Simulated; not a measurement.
# How the magnetic order of SrCoO₃ melts

SrCoO₃, cubic, space group Pm3̄m (No. 221), with a = 3.829 Å. Classical Heisenberg spins (512 of them), simulated by Monte Carlo with exchange couplings computed with PBEsol with a Hubbard term (U − J = 3.5 eV on Co, a chosen value on which the result depends).

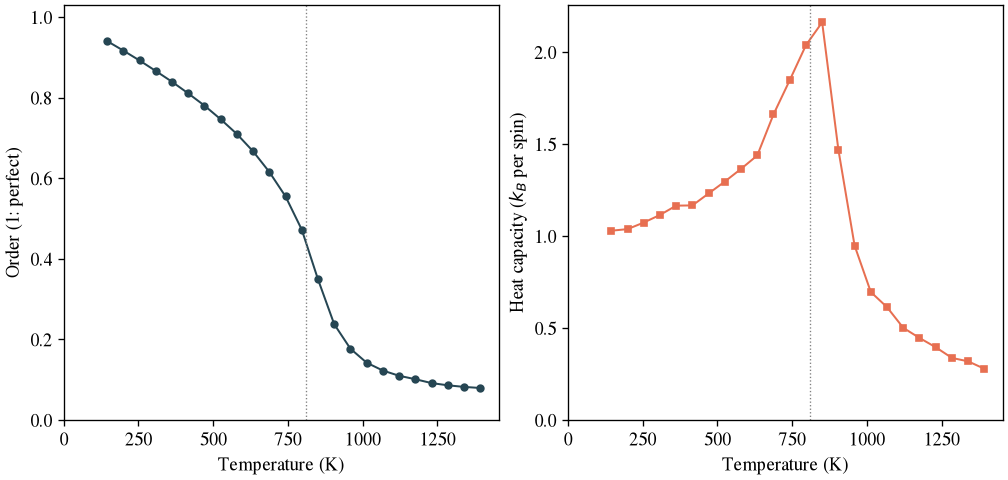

The heat capacity peaks near 809 K, where the ferromagnetic order breaks down; the grid of temperatures makes this uncertain by some 54 K. Mean-field theory with the same couplings puts the transition at 1239 K, about 50 % higher, because it leaves out the fluctuations of neighbouring spins. Couplings and temperature belong to the order that was computed; the real material may order differently. Above the peak a little order remains because the simulated piece of crystal is finite, and the scatter of the points is statistical. Towards low temperature the heat capacity tends to one k_B per spin, not to zero: the spins are classical vectors.

Measured cost: 4.4 min on 4 threads of Arm Neoverse V2, shared host (SCF, exchange couplings and bands, from a saved state, PBEsol+U, spin-polarised, SrCoO3, 5 atoms, k-mesh 8×8×8, cutoff 420 eV). The earlier runs whose files it reads are not counted.
